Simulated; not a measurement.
## 1T-PtSe2 monolayer in a perpendicular field

Wanted: the out-of-plane response of the 1T-PtSe2 monolayer. A positive field points along +c.

Method: plane-wave DFT, PBE-D3(BJ), built-in PAW, in the first sound run; inputs show where later runs differ.

The experiments to compare with:

“Precise Layer-Dependent Electronic Structure of MBE-Grown PtSe2” (2021, arxiv:2105.03334) reports for PtSe2, 1T monolayer, by scanning tunnelling spectroscopy (MBE-grown first layer on HOPG, 77 K): band gap (quasiparticle gap of the first layer from STS) 2 ± 0.1 eV [Monolayer on HOPG; substrate screening reduces the gap relative to a freestanding layer].

## 1. Starting point

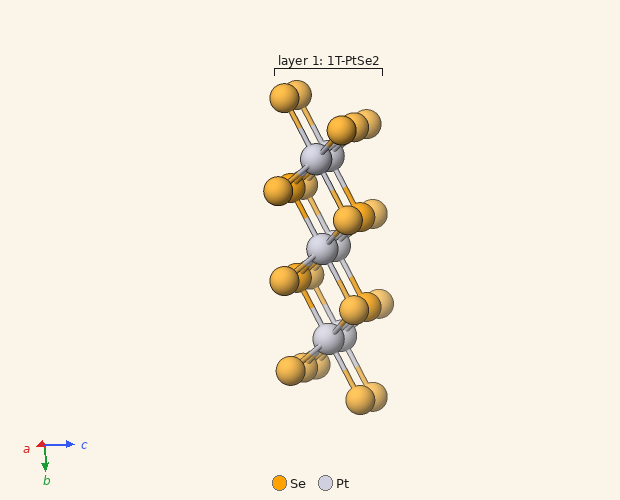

The cell as given, from the side, with the c axis across the page (selenium orange, platinum light grey). 1×2×1 cells are drawn. Some periodic images of atoms are drawn too.

The cell holds 3 atoms: 2 Se and 1 Pt. Cell: a = 3.750 Å, b = 3.750 Å, c = 20.268 Å, α = 90.0°, β = 90.0°, γ = 120.0°. Vacuum lies along c.

Structure file:

```cif
data_structure
_symmetry_space_group_name_H-M 'P 1'
_symmetry_Int_Tables_number 1
_cell_length_a 3.7500
_cell_length_b 3.7500
_cell_length_c 20.2677
_cell_angle_alpha 90.000
_cell_angle_beta 90.000
_cell_angle_gamma 120.000
_cell_volume 246.83
loop_
_atom_site_label
_atom_site_type_symbol
_atom_site_fract_x
_atom_site_fract_y
_atom_site_fract_z
_atom_site_occupancy
Se1 Se 0.66667 0.33333 0.44406 1
Pt2 Pt 0.00000 0.00000 0.50000 1
Se3 Se 0.33333 0.66667 0.55594 1
```

## 2. Relaxing the slab

The starting cell is a guess, so the in-plane lattice and the atoms are relaxed first, with the slab cut off from its images along the normal. The program lengthens the vector along the normal by itself, so c and the volume that it reports differ from the typed ones.

Input file input.yaml:

```yaml
crystal:
  lattice:
    - [3.75, 0.0, 0.0]
    - [-1.875, 3.2475952642, 0.0]
    - [0.0, 0.0, 20.2677177955]
  atoms:
    - { symbol: Se, position: [0.6666666667, 0.3333333333, 0.4440559164] }
    - { symbol: Pt, position: [0.0, 0.0, 0.5] }
    - { symbol: Se, position: [0.3333333333, 0.6666666667, 0.5559440836] }
  periodic: [true, true, false]
kpoints:
  mp_grid: { grid: [12, 12, 1] }
hamiltonian:
  xc: pbe
  dispersion: d3bj
scf:
  occupations: { method: fermi_dirac, width: 0.05 }
  convergence: { dr2_threshold: 1.0e-09 }
relax:
  f_tol: 0.004
  max_steps: 90
  cell: {}
output:
  write_potential: true
  write_density: true
  volumetric_format: npy
```

Launch:

```
$ dft run input.yaml --threads 4 --pin off --max-ram 6144MiB --backend cpu --events-out ev --progress --plain --runs-dir out
```

Numbers of over 12 decimals in the logs are rounded to 6 here.

What it wrote:

```text
Warning: crystal.periodic: the lattice vector that does not repeat stood 0.000° off the slab's normal, 20.268 Å along it as the deck builds it. The run solves the slab on a vector along the normal, 28.335 Å long, with every atom where it was (on the deck's vector they left 18.00 Å outside them, and the widest stretch free of ions among them is 1.13 Å). A fractional position that the run reports is one of the run's ce [...]
Warning: relax.cell: scf.convergence.dr2_threshold = 1e-9 eV is looser than the 1.99339654226e-10 eV advised for a relaxation that steers and ends on the stress (1e-10 eV for each atom of the cell: 3, times the square of relax.cell.stress_2d_tol = 0.05 N/m over 12.3 Å (the atoms' height at the walk's start and 5 Å past either face), 4.076e-2 GPa, over a crystal's default 0.05). What an SCF threshold leaves in a stress goes as its square root, and in the free energy as the threshold itself, and one threshold admits the most on a small cell: [figures from the program's tests cut] Set scf.convergence.dr2_threshold to 1.99339654226e-10 eV or tighter. [rest of the remark cut]
crystal.periodic: the lattice vector that does not repeat stood 0.000° off the slab's normal, 20.268 Å along it as the deck builds it. The run solves the slab on a vector along the normal, 28.335 Å long, with every atom where it was (on the deck's vector they left 18.00 Å outside them, and the widest stretch free of ions among them is 1.13 Å). A fractional position that the run reports is one of the run's cell, which [...]
Engine: dft, aarch64-unknown-linux-gnu
Pseudopotentials: kind: paw
Pseudopotential: Se, paw, valence charge 16, recommended cutoff 420 eV (normal), Se.paw
Pseudopotential: Pt, paw, valence charge 18, recommended cutoff 420 eV (normal), Pt.paw
Functional definition: PBE
  parameter kappa = 0.804
  parameter beta = 0.066725
  exchange = pbe_x(kappa = kappa, mu = beta*pi^2/3)
  correlation = pbe_c(beta = beta)
Crystal: 3 atoms, lattice volume = 345.083 Å³
Basis set: ecut = 420 eV, 6791 PW (Γ), exchange–correlation on 54×54×384 points (8 copies of the dense FFT grid, shifted against one another)
Bands: 30, of which v1, the nominal top of the filled ones, is band 25 counted from 1 (24 counted from 0)
Symmetry: 12 space group operations
Space group: P-3m1 (ITA 164), of the structure as read, at distance tolerance 7.0e-5 Å
k-points: 19 of 144
Non-local potential: Se, projectors of the file, l = 0: 2, l = 1: 2, l = 2: 3, l = 3: 1
Non-local potential: Pt, projectors of the file, l = 0: 3, l = 1: 2, l = 2: 2, l = 3: 1
PAW form: soft (Blöchl's): semilocal exchange-correlation on the pseudo side does not see the compensation charge
PAW one-centre angular grid: Se, 590 points (default); XC on 64 Gauss nodes
PAW one-centre angular grid: Pt, 590 points (default); XC on 64 Gauss nodes
Initial density: superposition of atomic densities (neutral atoms: chi_scale 0, normalization atom), corrected by the library's trained network
Initial wavefunctions: pseudopotential atomic-orbital guess
Functional: x = pbe(κ = 0.804, μ = 0.219515), c = pbe(β = 0.066725)
SCF iter   1: F=—  HF=-23462.901468 eV  |F-HF|=—  |Δ(HF+E_count)|=         —  Δρ=1.56e-3  dr2=8.85e-3  ethr=1.77e-3  ⟨swp⟩=13.1  Hψ=3654  notcnv=0
preconditioner: auto → Resta (q_TF=auto, 1.977 Å⁻¹)  ε∞=1.9  [insulator: Δε(μ)=1.152 eV  Ē_g=9.913 eV  σ=0.050 eV  W_gap=1.00  n_scr=34 (ndim 8)  ℏωp=9.4 eV  f_vac=0.793  D(μ)=0.00/eV (n_scr^D=0)  ε∞_Penn≈1.9  vacuum switching on, ρ_ref=7.1e-3 e/Å³]
SCF iter   2: F=—  HF=-23462.892950 eV  |F-HF|=—  |Δ(HF+E_count)|=   8.52e-3  Δρ=6.50e-4  dr2=1.12e-3  ethr=1.77e-5  ⟨swp⟩=3.7  Hψ=1594  notcnv=0  defer=6
SCF iter   3: F=—  HF=-23462.892989 eV  |F-HF|=—  |Δ(HF+E_count)|=   3.93e-5  Δρ=1.94e-4  dr2=1.41e-4  ethr=2.25e-6  ⟨swp⟩=3.1  Hψ=1047  notcnv=0  defer=6
SCF iter   4: F=—  HF=-23462.893017 eV  |F-HF|=—  |Δ(HF+E_count)|=   2.85e-5  Δρ=1.55e-4  dr2=1.41e-4  ethr=2.82e-7  ⟨swp⟩=3.0  Hψ=1234  notcnv=0  defer=6
SCF iter   5: F=—  HF=-23462.893005 eV  |F-HF|=—  |Δ(HF+E_count)|=   1.26e-5  Δρ=5.99e-5  dr2=1.92e-5  ethr=2.81e-7  ⟨swp⟩=2.1  Hψ=804  notcnv=0  defer=6
SCF iter   6: F=—  HF=-23462.892997 eV  |F-HF|=—  |Δ(HF+E_count)|=   7.78e-6  Δρ=2.58e-5  dr2=4.07e-6  ethr=3.83e-8  ⟨swp⟩=2.0  Hψ=802  notcnv=0  defer=6
SCF iter   7: F=—  HF=-23462.893114 eV  |F-HF|=—  |Δ(HF+E_count)|=   1.17e-4  Δρ=3.85e-6  dr2=9.30e-8  ethr=8.14e-9  ⟨swp⟩=2.8  Hψ=825  notcnv=0  defer=6
SCF iter   8: F=—  HF=-23462.893114 eV  |F-HF|=—  |Δ(HF+E_count)|=   4.78e-8  Δρ=1.50e-6  dr2=1.32e-8  ethr=1.86e-10  ⟨swp⟩=3.1  Hψ=1059  notcnv=0  defer=6
SCF iter   9: F=-23462.893114 eV  HF=-23462.893114 eV  |F-HF|=5.09e-11  |Δ(HF+E_count)|=   1.19e-9  Δρ=1.59e-7  dr2=1.41e-10  ethr=2.00e-12  ⟨swp⟩=11.5  Hψ=4892  notcnv=0
SCF 1 converged in 9 iterations: F = -23462.893114 eV  dr2 = 1.41e-10
  greatest PAW one-centre occupation: 1.000 electrons in one spin orbital (limit 2), on the Pt atom at site 1 (counted from 0), in its partial waves of l = 0
relax step   1: F+E_penalty+E_count = -23462.89311424 eV  Δ(F+E_penalty+E_count) = +0.000e0 eV  max|allowed force component| = 2.134e0 eV/Å  Δτ_max = 0.0000 Å  P = +5.448 N/m  Ω = 345.083 Å³  fix = [c, alpha, beta]  reactions: c +0.000 N/m  (9 SCF iters, accepted)
Crystal: 3 atoms, lattice volume = 346.173 Å³
Basis set: ecut = 420 eV, 6803 PW (Γ), exchange–correlation on 54×54×384 points (8 copies of the dense FFT grid, shifted against one another)
Initial density: handed on by an earlier stage of this run
Initial wavefunctions: those handed on with the density
iter 1 solved again at ethr=1.21e-4 eV; its pass at ethr=3.10e-3 eV (dr2=6.05e-2 eV) is discarded
SCF iter   1: F=—  HF=-23463.232592 eV  |F-HF|=—  |Δ(HF+E_count)|=         —  Δρ=5.60e-3  dr2=6.16e-2  ethr=1.21e-4  ⟨swp⟩=2.5  Hψ=3649  notcnv=0
preconditioner: auto → Resta (q_TF=auto, 1.976 Å⁻¹)  ε∞=2.0  [insulator: Δε(μ)=1.347 eV  Ē_g=9.232 eV  σ=0.050 eV  W_gap=1.00  n_scr=34 (ndim 8)  ℏωp=9.4 eV  f_vac=0.778  D(μ)=0.00/eV (n_scr^D=0)  ε∞_Penn≈2.0  vacuum switching on, ρ_ref=6.2e-3 e/Å³]
SCF iter   2: F=—  HF=-23463.224788 eV  |F-HF|=—  |Δ(HF+E_count)|=   7.80e-3  Δρ=3.07e-3  dr2=2.16e-2  ethr=1.21e-4  ⟨swp⟩=3.6  Hψ=1187  notcnv=0
SCF iter   3: F=—  HF=-23463.225461 eV  |F-HF|=—  |Δ(HF+E_count)|=   6.73e-4  Δρ=1.81e-3  dr2=1.54e-2  ethr=4.32e-5  ⟨swp⟩=2.8  Hψ=963  notcnv=0
SCF iter   4: F=—  HF=-23463.223487 eV  |F-HF|=—  |Δ(HF+E_count)|=   1.97e-3  Δρ=3.74e-4  dr2=4.06e-4  ethr=3.09e-5  ⟨swp⟩=2.8  Hψ=986  notcnv=0  defer=4
[...]
Crystal: 3 atoms, lattice volume = 340.480 Å³
Basis set: ecut = 420 eV, 6683 PW (Γ), exchange–correlation on 54×54×384 points (8 copies of the dense FFT grid, shifted against one another)
iter 1 solved again at ethr=6.90e-6 eV; its pass at ethr=3.10e-3 eV (dr2=3.45e-3 eV) is discarded
SCF iter   1: F=—  HF=-23463.245126 eV  |F-HF|=—  |Δ(HF+E_count)|=         —  Δρ=7.79e-4  dr2=2.98e-3  ethr=6.90e-6  ⟨swp⟩=3.3  Hψ=3570  notcnv=0
preconditioner: auto → Resta (q_TF=auto, 1.982 Å⁻¹)  ε∞=2.0  [insulator: Δε(μ)=1.398 eV  Ē_g=9.322 eV  σ=0.050 eV  W_gap=1.00  n_scr=34 (ndim 8)  ℏωp=9.4 eV  f_vac=0.780  D(μ)=0.00/eV (n_scr^D=0)  ε∞_Penn≈2.0  vacuum switching on, ρ_ref=6.3e-3 e/Å³]
SCF iter   2: F=—  HF=-23463.245007 eV  |F-HF|=—  |Δ(HF+E_count)|=   1.20e-4  Δρ=6.13e-4  dr2=2.21e-3  ethr=5.97e-6  ⟨swp⟩=3.1  Hψ=975  notcnv=0
SCF iter   3: F=—  HF=-23463.244662 eV  |F-HF|=—  |Δ(HF+E_count)|=   3.45e-4  Δρ=2.15e-4  dr2=1.09e-4  ethr=4.42e-6  ⟨swp⟩=3.0  Hψ=875  notcnv=0
SCF iter   4: F=—  HF=-23463.244662 eV  |F-HF|=—  |Δ(HF+E_count)|=   2.02e-7  Δρ=7.48e-5  dr2=2.95e-5  ethr=2.18e-7  ⟨swp⟩=3.6  Hψ=1079  notcnv=0
SCF iter   5: F=—  HF=-23463.244678 eV  |F-HF|=—  |Δ(HF+E_count)|=   1.56e-5  Δρ=1.12e-5  dr2=3.72e-7  ethr=5.90e-8  ⟨swp⟩=3.1  Hψ=934  notcnv=0
SCF iter   6: F=—  HF=-23463.244796 eV  |F-HF|=—  |Δ(HF+E_count)|=   1.19e-4  Δρ=2.23e-6  dr2=1.94e-8  ethr=7.43e-10  ⟨swp⟩=3.8  Hψ=1395  notcnv=0
SCF iter   7: F=-23463.244796 eV  HF=-23463.244796 eV  |F-HF|=5.98e-9  |Δ(HF+E_count)|=   2.84e-8  Δρ=6.25e-7  dr2=9.65e-10  ethr=2.00e-12  ⟨swp⟩=10.5  Hψ=4897  notcnv=0
SCF 3 converged in 7 iterations: F = -23463.244796 eV  dr2 = 9.65e-10
relax step   3: F+E_penalty+E_count = -23463.24479629 eV  Δ(F+E_penalty+E_count) = -2.117e-2 eV  max|allowed force component| = 5.885e-2 eV/Å  Δτ_max = 0.0090 Å  P = -0.611 N/m  Ω = 340.480 Å³  energy of the carried Pulay correction = +1.855e-4 eV  fix = [c, alpha, beta]  reactions: c -0.000 N/m  (7 SCF iters, accepted)
[...]
relax step   4: F+E_penalty+E_count = -23463.24685202 eV  Δ(F+E_penalty+E_count) = -2.056e-3 eV  max|allowed force component| = 1.239e-2 eV/Å  Δτ_max = 0.0038 Å  P = +0.028 N/m  Ω = 337.231 Å³  energy of the carried Pulay correction = +3.180e-4 eV  fix = [c, alpha, beta]  reactions: c +0.000 N/m  (7 SCF iters, accepted)
[...]
relax step   5: F+E_penalty+E_count = -23463.24686706 eV  Δ(F+E_penalty+E_count) = -1.505e-5 eV  max|allowed force component| = 3.946e-4 eV/Å  Δτ_max = 0.0011 Å  P = +0.000 N/m  Ω = 337.192 Å³  energy of the carried Pulay correction = +3.196e-4 eV  fix = [c, alpha, beta]  reactions: c +0.000 N/m  (5 SCF iters, accepted)
Basis set: ecut = 420 eV, 6623 PW (Γ), exchange–correlation on 50×50×384 points (8 copies of the dense FFT grid, shifted against one another)
Initial wavefunctions: pseudopotential atomic-orbital guess (no wavefunctions were taken with the density)
iter 1 solved again at ethr=6.81e-7 eV; its pass at ethr=3.10e-3 eV (dr2=3.40e-4 eV) is discarded
SCF iter   1: F=—  HF=-23463.246449 eV  |F-HF|=—  |Δ(HF+E_count)|=         —  Δρ=1.81e-5  dr2=1.79e-7  ethr=6.81e-7  ⟨swp⟩=6.2  Hψ=5678  notcnv=0
eigensolver tolerance schedule: the retry pair's looser diagonalisation over-reported the residual by 1905.76 of it (diagonalisation noise at 0.72 of the residual, at the tolerance the schedule requests for it); recorded, not acted on — ethr = c·dr2/N_el stays at c = 1.0e-1
SCF iter   2: F=—  HF=-23463.246573 eV  |F-HF|=—  |Δ(HF+E_count)|=   1.25e-4  Δρ=9.23e-6  dr2=6.47e-8  ethr=3.57e-10  ⟨swp⟩=4.8  Hψ=1807  notcnv=0
SCF iter   3: F=—  HF=-23463.246573 eV  |F-HF|=—  |Δ(HF+E_count)|=   4.60e-8  Δρ=5.08e-6  dr2=1.29e-7  ethr=1.29e-10  ⟨swp⟩=3.0  Hψ=1198  notcnv=0
SCF iter   4: F=—  HF=-23463.246573 eV  |F-HF|=—  |Δ(HF+E_count)|=   2.06e-8  Δρ=1.21e-6  dr2=1.07e-9  ethr=1.29e-10  ⟨swp⟩=3.3  Hψ=1064  notcnv=0
SCF iter   5: F=-23463.246573 eV  HF=-23463.246573 eV  |F-HF|=1.16e-10  |Δ(HF+E_count)|=  8.59e-10  Δρ=2.52e-7  dr2=4.95e-11  ethr=2.00e-12  ⟨swp⟩=16.3  Hψ=4596  notcnv=0
SCF 6 converged in 5 iterations: F = -23463.246573 eV  dr2 = 4.95e-11
relax step   6: F+E_penalty+E_count = -23463.24657346 eV  Δ(F+E_penalty+E_count) = +2.936e-4 eV  max|allowed force component| = 4.883e-4 eV/Å  Δτ_max = 0.0000 Å  P = -0.001 N/m  Ω = 337.192 Å³  fix = [c, alpha, beta]  reactions: c -0.000 N/m  stress off target by 9.56e-4 N/m on what of the cell is left free  SCF on the basis re-selected at this cell (its energy is not comparable with the rows above)  (5 SCF iters)
basis re-selected at this cell: Δ(F+E_penalty+E_count) = +2.936e-4 eV, ΔP = -0.001 N/m vs the last step (what re-selecting the basis moved, of the pressure what is left beyond the Pulay correction that the steps carried, after the strain that the cell walked since its last selection, with what the two solves' SCF thresholds leave and, on support functions, any second-order correction that the steps lacked; it is no measure of the basis error at this ecutwfc). The dense FFT grid was sized anew with the basis: this SCF ran on 25×25×192 points, the steps before it on 27×27×192, so part of this shift can come from that change (see relax.cell in the input reference). [rest of the remark cut]
SCF converged after 5 iterations
Free energy (F): -23463.246573 eV
Harris-Foulkes:  -23463.246573 eV  (|F-HF|=1.16e-10)
Internal energy: -23463.246573 eV  (E = F + TS)
E sigma→0 (E₀):  -23463.246573 eV
Entropy (-TS):   -0.000000 eV (-0.000 meV/atom)
Fermi energy:    -4.942549 eV
--- Per-component energies (eV) ---
  E_band       = -1846.872863
  E_kinetic    = 873.335103
  E_local      = -115958.204881  (includes V_loc(G=0)·N_el)
  E_nonlocal   = -990.958545
  E_hartree    = 57290.276159
  E_xc         = -469.805648
  E_vxc        = -498.646483  (∫ρ·V_xc dr)
  E_paw        = -13277.691804  (= ΣΔE_a)
  E_vpaw       = 147.050582  (= ΣTr[D̂ρ^β])
  E_aug_tail   = -0.000980  (compensation charges beyond the density's cutoff)
  E_ewald      = 49070.699710
  E_disp       = -0.895686  (pairwise vdW)
  E_smearing   = -0.000000  (= −TS)
  E_closure    = -0.000000  (closes the sum)
  Σ components = -23463.246573   (vs F -23463.246573, Δ=0.00e0)
--- Forces (eV/Å), atoms counted from 1 ---
  atom   1  Se    -0.00000000     0.00000000    -0.00048832
  atom   2  Pt     0.00000000     0.00000000     0.00000000
  atom   3  Se    -0.00000000    -0.00000000     0.00048832
  max |Σ_I F_I| component: 5.78e-18 eV/Å
--- 2D stress c σ (N/m, compression-positive) ---
       -0.000956       0.000000      -0.000000
        0.000000      -0.000956       0.000000
       -0.000000       0.000000      -0.000000
  P = ½ c Tr σ = -0.0010 N/m
--- Band table (eV; the first three rows and the last of 19) ---
  k-point 0: bands = [... 21 lower, -6.9565, -6.3273, -5.6539, -5.6539, -2.6891, -2.6891, -1.1465, -0.4424, ... 1 higher]
  k-point 1: bands = [... 21 lower, -7.1960, -6.1961, -5.7143, -5.6498, -3.1889, -2.8032, -0.8887, -0.3196, ... 1 higher]
  k-point 2: bands = [... 21 lower, -7.6438, -5.9417, -5.8569, -5.7204, -4.0186, -3.0098, -0.3463, -0.0348, ... 1 higher]
  k-point 18: bands = [... 21 lower, -8.1863, -7.9623, -6.6349, -6.6349, -3.8769, -3.8769, 0.3938, 2.4578, ... 1 higher]
  the weakly bound empty levels are not read free of the cell's end (no_gap_told)
--- Relaxed structure (5 steps of the walk, 5 accepted, 1 SCFs on fresh bases) ---
  F+E_penalty+E_count = -23463.24657346 eV   max|allowed force component| = 4.883e-4 eV/Å   (the final SCF, on the basis selected at the relaxed cell)
  cell:  # Å, volume = 337.1916 Å³
    - [3.706877, 0, 0]
    - [-1.853438, 3.210249, 0]
    - [0, 0, 28.335436]
  atoms:
    - { symbol: Se, position: [0.666667, 0.333333, 0.310892] }
    - { symbol: Pt, position: [0, 0, 0.357639] }
    - { symbol: Se, position: [0.333333, 0.666667, 0.404386] }
```

It took 73 s on 4 threads of Arm Neoverse N1, shared host; peak memory 0.72 GiB.

The steps of the relaxation:

| step | energy less that of the first step (eV) | largest force component (eV/Å) | volume (Å³) |
| --- | --- | --- | --- |
| 1 | 0.0000 | 2.1337 | 345.08 |
| 2 | -0.3305 | 0.3460 | 346.17 |
| 3 | -0.3517 | 0.0589 | 340.48 |
| 4 | -0.3537 | 0.0124 | 337.23 |
| 5 | -0.3538 | 0.0004 | 337.19 |
| 6* | -0.3535 | 0.0005 | 337.19 |

Relaxation steps marked * repeat the geometry before them on a plane-wave basis chosen anew for their cell, so energy and pressure can jump there.

The run keeps the 12 symmetry operations that it works with, so distortions that break them were not tested.

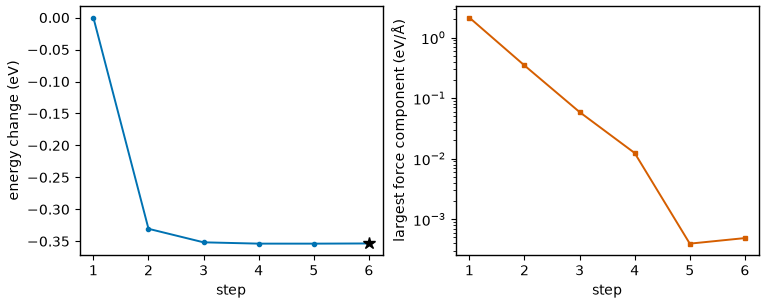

Energy and largest force along the relaxation. Stars mark steps on a basis chosen anew.

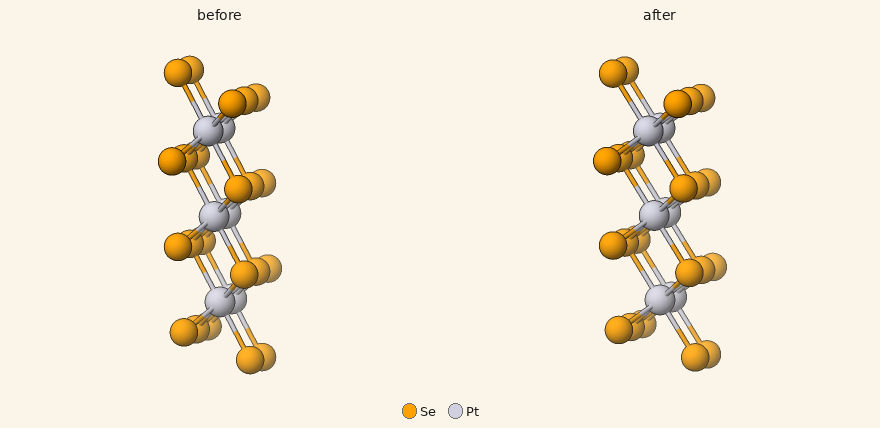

The structure before and after the relaxation, drawn at the same scale.

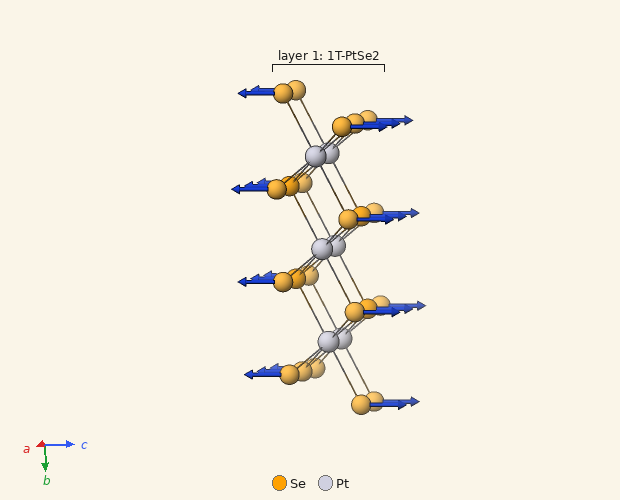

Displacements in the relaxation, exaggerated, measured against the changing cell; the longest in the cell stands for 0.19 Å. 1×2×1 cells are drawn. Some periodic images of atoms are drawn too.

| cell as run | before | after | change |
| --- | --- | --- | --- |
| a (Å) | 3.750 | 3.707 | -1.1 % |
| b (Å) | 3.750 | 3.707 | -1.1 % |

The atoms that moved most (Å, along periodic axes as changes of fractional coordinates times the final cell, across vacuum about the mean position):

| atom | dx | dy | dz | length |
| --- | --- | --- | --- | --- |
| Se3 | 0.000 | 0.000 | 0.191 | 0.191 |
| Se1 | 0.000 | 0.000 | -0.191 | 0.191 |

The relaxed structure:

```xyz
3
Lattice="3.7069 0.0000 0.0000 -1.8534 3.2102 0.0000 0.0000 0.0000 28.3354" Properties=species:S:1:pos:R:3
Se    1.8534    1.0701    8.8093
Pt    0.0000    0.0000   10.1339
Se    0.0000    2.1402   11.4585
```

The lattice constant a goes from 3.750 to 3.707 Å.

(Continued in part 2 of 4.)

[Logs are printed without paths, hosts, clocks, repeated set-up lines and the standing remarks that a program may print on its own settings, such as how far it seeks lower states.]

[Hosts, paths, dates, database ids (printed as entryN), source tags and the programs' standing remarks are cut or masked in the printed files.]

[Maps of the electrostatic potential energy from the program leave out the sawtooth potential of an applied field or a dipole correction, so their vacuum need not be flat; planar profiles and work functions include it.]
